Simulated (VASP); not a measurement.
# Electronic density of states of Fe₂As by spin

Fe₂As in the tetragonal space group P4/nmm, a = 3.588 Å and c = 5.755 Å. Calculated in VASP with the PBEsol functional (9 × 9 × 6 k-points). Zero is the Fermi level. The minority spin is drawn to the left.

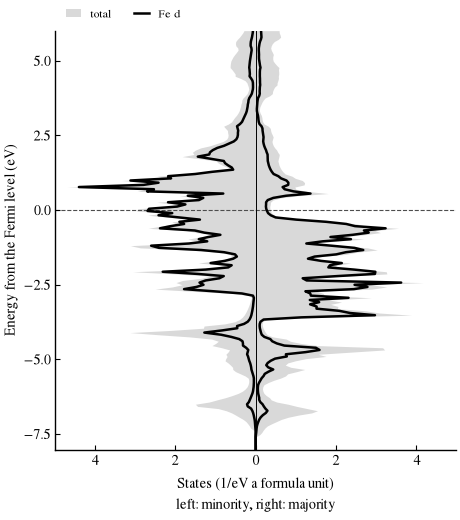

The two spins differ by 3.16 electrons a formula unit: a spin moment of 3.16 μB. Centres of the Fe d states: −1.7 eV for the majority spin and −0.3 eV for the minority spin, so exchange splits them by 1.4 eV. Of the few simple magnetic orders tried, parallel moments have the lowest energy. That alone doesn't make Fe₂As a ferromagnet, since spirals and orders with longer periods weren't among them. The curves by orbital count only what lies inside spheres round the atoms.

The run (VASP, SCF and DOS, PBEsol, spin-polarised, Fe2As, 6 atoms, k-mesh 9×9×6, cutoff 400 eV) took 23 s on 8 MPI ranks of Intel Xeon 6975P-C (Granite Rapids), shared host.
